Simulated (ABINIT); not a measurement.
# BN: electron bands

BN (space group P6₃mc, No. 186), a = 2.536 Å and c = 4.199 Å. These bands were computed with LDA in ABINIT (a plane-wave cutoff of 980 eV). Dots are the computed points. Zero is the top of the valence band.

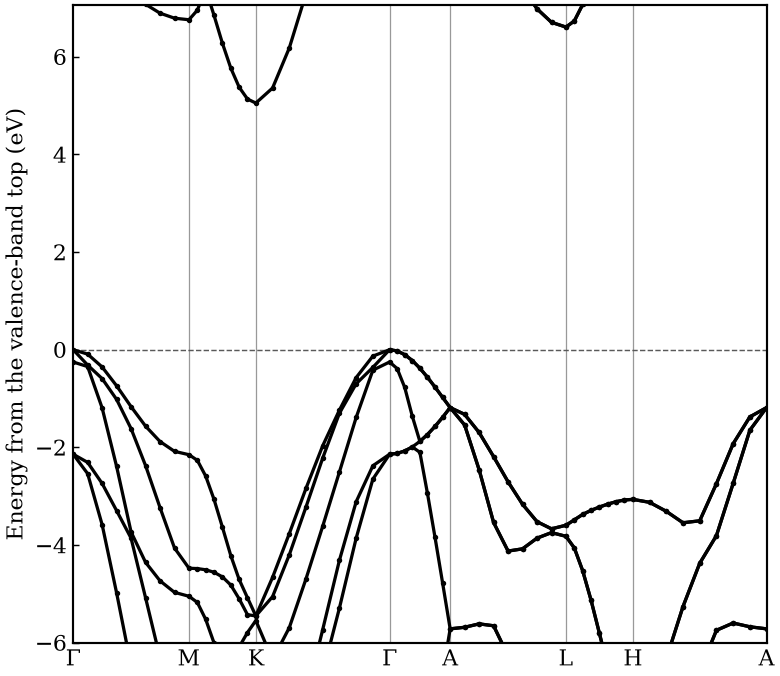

## Exercises

1. Where on the path does the valence band peak?
2. Where is the bottom of the conduction band?
3. Is the gap on this path direct, and how large is it?

## Answers

1. At Γ.
2. At K.
3. Indirect, 5.05 eV; the smallest vertical gap is 8.29 eV.

Gaps from LDA tend to fall short of measured ones, often by a third or more.

Wall times in the study that this comes from, which may hold more runs than are used here (ABINIT, LDA, BN, 4 atoms, cutoff 36 Ha), all on 4 MPI ranks of Arm Neoverse V2, shared host:

| run | k-mesh | wall time |
| --- | --- | --- |
| SCF | 9×9×6 | 8 s |
| bands | – | 7.4 s |

Each time is that of one step. Some steps read the files of earlier runs, which need not all be listed here.
